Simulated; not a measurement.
# Photoemission and inverse photoemission of KZnF₃

KZnF₃ (space group Pm3̄m, No. 221); a = 4.050 Å. Computed with PBEsol (a plane-wave cutoff of 420 eV and 8 × 8 × 8 k-points); the density of states was taken on 10 × 10 × 10 k-points. Each shell's density of states is weighted with its atomic cross section and its angular factor (linearly polarised light, analyser at 10°) and broadened (Gaussian of 0.6 eV, Lorentzian of 0.1 eV growing by 0.05 eV per eV of depth). The inverse spectrum is the broadened density of empty states without matrix elements.

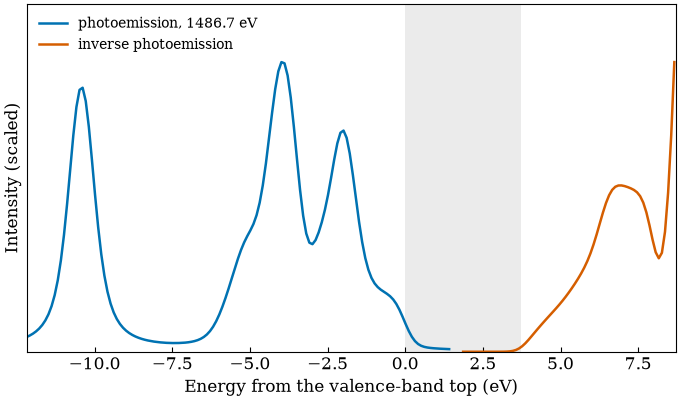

The levels leave a gap of 3.7 eV (shaded). Read at a tenth of each curve's maximum in the plot, the two spectra stand 4.5 eV apart: the inverse spectrum sets in 0.7 eV above the lowest empty state, since few states lie there. By the density of states the highest filled states are a mix of F 2p (58 %) and Zn 3d (40 %); the lowest empty ones are a mix of Zn 4s (45 %), K 4s (27 %) and F 2s (17 %). Weighted with their cross sections, the filled states in the plot are a mix of Zn 3d (59 %) and K 3p (29 %).

PBEsol puts filled localised shells such as Zn 3d too high; measured ones lie deeper as a rule. PBEsol as a rule gives too small a gap.

The run (SCF, bands and DOS, PBEsol, KZnF3, 5 atoms, k-mesh 8×8×8, cutoff 420 eV, dense mesh 10×10×10) took 3.4 s on 4 threads of AMD EPYC 7B13 (Zen 3), shared host.
